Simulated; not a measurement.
# Relaxation around Hf on the Si site in SiC

Hf on the Si site in SiC, a crystal with space group P6₃mc: neutral, in a supercell of 108 atoms. The atoms were relaxed with r²SCAN.

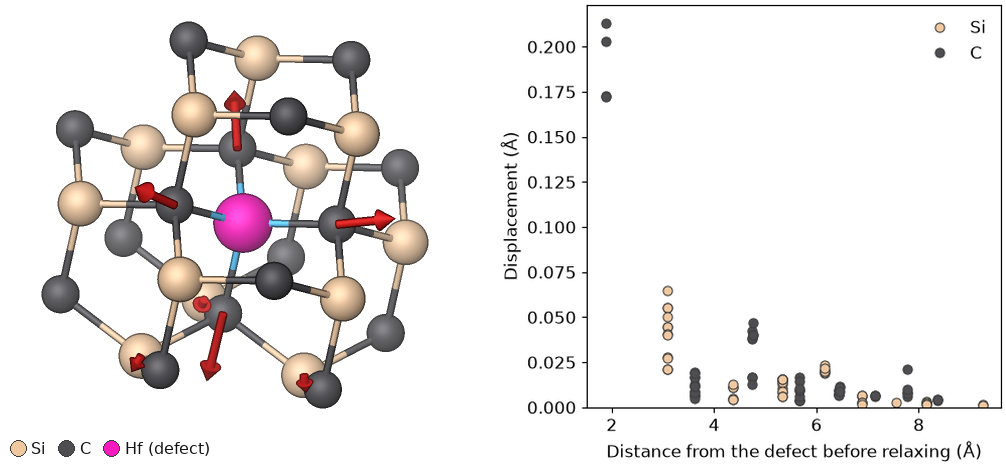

Left: the surroundings of the defect before relaxing, with arrows 7 times as long as the displacements. Right: how far each other atom moves.

The nearest neighbours of the Hf atom are four C. Their distance from it grows from 1.89 to 2.08 Å on average. The largest displacement of another atom is 0.21 Å; beyond 4.6 Å, half the shortest distance between a defect and its periodic image, no atom moves by more than 0.05 Å.

Run time: 3.9 min on 4 threads of Arm Neoverse V1, shared host (relaxation of atoms, r2SCAN, HfSi53C54, 108 atoms, k-mesh 1×1×1, cutoff 500 eV).
